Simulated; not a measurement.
**Run report: GaP, single-point calculation**

- system: GaP (P6₃mc, 4 atoms in the cell)
- method: DFT PBEsol, scalar-relativistic, plane waves, PAW, no spin polarisation

The structure derives from a Materials Project entry. Figures and captions count atoms from 1; the log counts them from 0 in places.

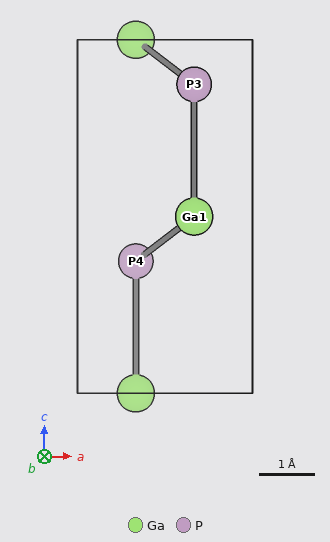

The structure (ball-and-stick view of the cell of the calculation, along the b axis; atoms are numbered from 1 in the order of the input).

**Results in brief**

- outcome: converged
- space group (tolerance 0.01 Å): P6₃mc (186)
- electrons treated: 36
- free energy: −8967.9407 eV
- Fermi energy: 8.362 eV
- gap on the k-point mesh: 1.39 eV
- pressure: 3.33 GPa
- largest force (length of the vector): 0.502 eV/Å
- hardware: 1 thread of Intel Xeon (Granite Rapids), 32 GiB of memory available, shared host
- wall time: 3.8 s
- peak memory: 0.36 GiB

**Input file**
```yaml
crystal:
  lattice:
    - [3.7178, 0.0, 0.0]
    - [-1.8589, 3.2197092462, 0.0]
    - [0.0, 0.0, 6.5079]
  atoms:
    - { symbol: Ga, position: [0.6666666667, 0.3333333333, 0.5000601198] }
    - { symbol: Ga, position: [0.3333333333, 0.6666666667, 6.01198e-05] }
    - { symbol: P, position: [0.6666666667, 0.3333333333, 0.8739398802] }
    - { symbol: P, position: [0.3333333333, 0.6666666667, 0.3739398802] }
basis:
  ecutwfc: 420
kpoints:
  mp_grid: { grid: [9, 9, 4] }
hamiltonian:
  xc: pbesol
scf:
  occupations: { method: gaussian, width: 0.05 }
output:
  forces: true
  stress: true
  eigenvalues: true
  write_density: true
  write_potential: true
  elf: true
  volumetric_format: npy
```

Command:
```bash
dft run input.yaml --threads 1 --pin off --max-ram 2048MiB --backend cpu --events-out ev --progress --plain --runs-dir out
```

**Log**
```
Engine: dft, x86_64-unknown-linux-gnu
Pseudopotentials: kind: paw
Pseudopotential: Ga, paw, valence charge 13, recommended cutoff 420 eV (normal), Ga.paw
Pseudopotential: P, paw, valence charge 5, recommended cutoff 420 eV (normal), P.paw
Functional definition: PBEsol
  exchange = pbesol_x
  correlation = pbesol_c
Crystal: 4 atoms, lattice volume = 77.901 Å³
Basis set: ecut = 420 eV, 1545 PW (Γ), exchange–correlation on 50×50×90 points (8 copies of the dense FFT grid, shifted against one another)
Bands: 22, of which v1, the nominal top of the filled ones, is band 18 counted from 1 (17 counted from 0)
Symmetry: 12 space group operations
Space group: P63mc (ITA 186), of the structure as read, at distance tolerance 4.3e-5 Å
k-points: 36 of 324 (time reversal used)
Non-local potential: Ga, projectors of the file, l = 0: 2, l = 1: 2, l = 2: 3, l = 3: 1
Non-local potential: P, projectors of the file, l = 0: 2, l = 1: 2, l = 2: 2
PAW form: soft (Blöchl's): semilocal exchange-correlation on the pseudo side does not see the compensation charge
PAW frozen core: Ga, regenerated for the run's functional, and the local potential with it (the file was generated under x = pbe(κ = 0.804, μ = 0.2195149727645171), c = pbe(β = 0.06672455060314922))
PAW frozen core: P, regenerated for the run's functional, and the local potential with it (the file was generated under x = pbe(κ = 0.804, μ = 0.2195149727645171), c = pbe(β = 0.06672455060314922))
PAW one-centre angular grid: Ga, 590 points (default); XC on 64 Gauss nodes
PAW one-centre angular grid: P, 110 points (default); XC on 64 Gauss nodes
Initial density: superposition of atomic densities (neutral atoms: chi_scale 0, normalization atom), corrected by the library's trained network
Initial wavefunctions: pseudopotential atomic-orbital guess
Functional: x = pbesol(κ = 0.804, μ = 0.12345679012345678), c = pbesol(β = 0.046)
SCF iter   1: F=—  HF=-8967.951294 eV  |F-HF|=—  |Δ(HF+E_count)|=         —  Δρ=4.54e-3  dr2=2.38e-2  ethr=1.77e-3  ⟨swp⟩=6.2  Hψ=4001  notcnv=0
preconditioner: auto → Resta (q_TF=auto, 2.399 Å⁻¹)  ε∞=4.3  [insulator: Δε(μ)=1.339 eV  Ē_g=13.957 eV  σ=0.050 eV  W_gap=1.00  n_scr=22 (ndim 8)  ℏωp=25.2 eV  f_vac=0.014  D(μ)=0.00/eV (n_scr^D=0)  ε∞_Penn≈4.3]
SCF iter   2: F=—  HF=-8967.941845 eV  |F-HF|=—  |Δ(HF+E_count)|=   9.45e-3  Δρ=2.10e-3  dr2=4.71e-3  ethr=6.60e-5  ⟨swp⟩=2.0  Hψ=1294  notcnv=0
SCF iter   3: F=—  HF=-8967.940771 eV  |F-HF|=—  |Δ(HF+E_count)|=   1.07e-3  Δρ=5.57e-4  dr2=2.35e-4  ethr=1.31e-5  ⟨swp⟩=3.0  Hψ=1458  notcnv=0
SCF iter   4: F=—  HF=-8967.940778 eV  |F-HF|=—  |Δ(HF+E_count)|=   6.44e-6  Δρ=3.00e-4  dr2=8.39e-5  ethr=6.52e-7  ⟨swp⟩=2.0  Hψ=1447  notcnv=0
SCF iter   5: F=—  HF=-8967.940741 eV  |F-HF|=—  |Δ(HF+E_count)|=   3.61e-5  Δρ=8.49e-5  dr2=6.82e-6  ethr=2.33e-7  ⟨swp⟩=2.0  Hψ=1456  notcnv=0
SCF iter   6: F=—  HF=-8967.940744 eV  |F-HF|=—  |Δ(HF+E_count)|=   2.21e-6  Δρ=2.53e-5  dr2=3.31e-7  ethr=1.89e-8  ⟨swp⟩=2.1  Hψ=1344  notcnv=0
SCF iter   7: F=-8967.940744 eV  HF=-8967.940744 eV  |F-HF|=1.11e-8  |Δ(HF+E_count)|=   2.93e-7  Δρ=3.00e-6  dr2=8.00e-9  ethr=2.78e-10  ⟨swp⟩=11.9  Hψ=6132  notcnv=0
SCF 1 converged in 7 iterations: F = -8967.940744 eV  dr2 = 8.00e-9
  greatest PAW one-centre occupation: 0.994 electrons in one spin orbital (limit 2), on the Ga atom at site 0 (counted from 0), in its partial waves of l = 2
SCF converged after 7 iterations
Free energy (F): -8967.940744 eV
Harris-Foulkes:  -8967.940744 eV  (|F-HF|=1.11e-8)
Internal energy: -8967.940744 eV  (E = F + TS)
E sigma→0 (E₀):  -8967.940744 eV
Fermi energy:    8.361577 eV
--- Per-component energies (eV) ---
  E_band       = -106.592230
  E_kinetic    = 374.848341
  E_local      = -4359.358115  (includes V_loc(G=0)·N_el)
  E_nonlocal   = 920.274669
  E_hartree    = 2017.059293
  E_xc         = -260.673013
  E_vxc        = -239.730937  (∫ρ·V_xc dr)
  E_paw        = -5006.794526  (= ΣΔE_a)
  E_vpaw       = -836.743993  (= ΣTr[D̂ρ^β])
  E_aug_tail   = -0.000223  (compensation charges beyond the density's cutoff)
  E_ewald      = -2655.115317
  E_core_change = 1.818148  (= ΣΔE_core)
  E_smearing   = -0.000000  (= −TS)
  E_closure    = 0.000000  (closes the sum)
  Σ components = -8967.940744   (vs F -8967.940744, Δ=0.00e0)
--- Forces (eV/Å), atoms counted from 1 ---
  atom   1  Ga     0.00000000     0.00000000     0.50225235
  atom   2  Ga    -0.00000000    -0.00000000     0.50225235
  atom   3  P      0.00000000     0.00000000    -0.50224779
  atom   4  P      0.00000000    -0.00000000    -0.50224779
  max |Σ_I F_I| component: 9.14e-6 eV/Å
--- Stress (GPa, compression-positive) ---
        7.286812       0.000000       0.000000
       -0.000000       7.286812      -0.000000
        0.000000      -0.000000      -4.573215
  P = ⅓ Tr σ = 3.3335 GPa (33.335 kbar)
--- Band table (eV; the first three rows and the last of 36) ---
  k-point 0: bands = ["-7.2256", "-7.1513", "-7.1513", "-7.1439", "-7.1383", "-7.1383", "-7.0447", "-7.0447", "-7.0272", "-7.0272", "-5.3462", "-3.4941", "0.6198", "6.5888", "6.5888", "7.2083", "7.6694", "7.6694", "9.2195", "9.5818", "11.3710", "11.4589"]
  k-point 1: bands = ["-7.2150", "-7.1577", "-7.1497", "-7.1497", "-7.1405", "-7.1405", "-7.0419", "-7.0419", "-7.0295", "-7.0295", "-5.1582", "-3.9132", "1.4091", "5.4545", "6.7189", "6.7189", "7.4734", "7.4734", "9.7502", "10.6791", "11.3559", "11.6537"]
  k-point 2: bands = ["-7.1879", "-7.1879", "-7.1454", "-7.1454", "-7.1454", "-7.1454", "-7.0354", "-7.0354", "-7.0354", "-7.0354", "-4.6306", "-4.6306", "3.2147", "3.2147", "7.0650", "7.0650", "7.0650", "7.0650", "10.2258", "10.2258", "12.1586", "12.1586"]
  k-point 35: bands = ["-7.2663", "-7.2663", "-7.1119", "-7.1119", "-7.0874", "-7.0874", "-7.0405", "-7.0405", "-7.0374", "-7.0374", "-2.2305", "-2.2305", "0.6751", "0.6751", "3.2963", "3.2963", "5.5924", "5.5924", "9.7082", "9.7082", "11.9365", "11.9365"]
```

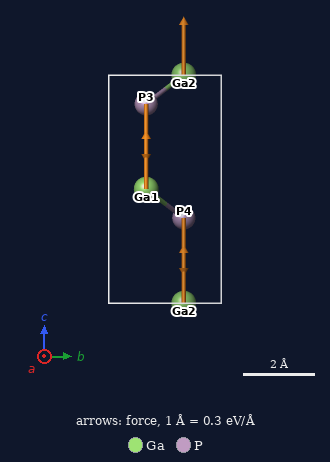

Forces on the atoms as orange arrows (ball-and-stick view of the cell of the calculation, along the a axis; atoms are numbered from 1 in the order of the input). The largest act on Ga1, Ga2 (0.50 eV/Å); P3, P4 (0.50 eV/Å). The geometry is not a stationary point of this energy.

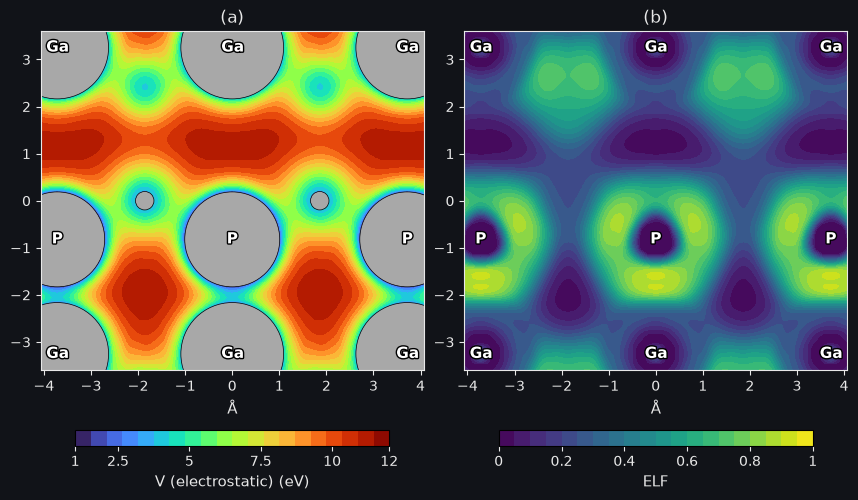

(a) electrostatic potential energy of an electron; (b) ELF on the (100) plane of the conventional cell. Grey discs, where drawn, cover atomic cores. The section cuts through Ga and P sites. Ga–P (2.43 Å): the ELF is about 0.75 at the midpoint. Outside the cores the potential energy rises away from the atoms and is highest about 2.2 Å from the nearest atoms; outside the discs it spans about 10 eV, and its zero is arbitrary. The fields are those of the smooth PAW valence density.

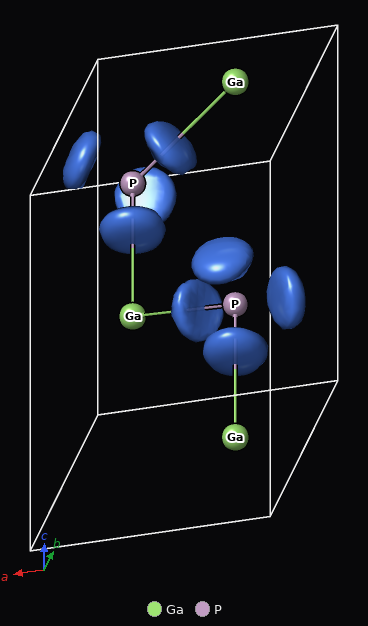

Isosurface of the electron localisation function at 0.85 (blue), seen at an oblique angle. Only the valence region is drawn (cores and ρ < 0.01 e/Å³ removed). Sticks mark near contacts. The outline is the cell set on symmetry axes. The ELF exceeds this value in eight lobes of the valence shell of P pointing towards Ga, counted in one cell of 4 atoms. Profiles from the grid: Ga–P (2.30 Å): the ELF is about 0.75 at the midpoint. Ga–P (2.43 Å): the ELF is about 0.75 at the midpoint.
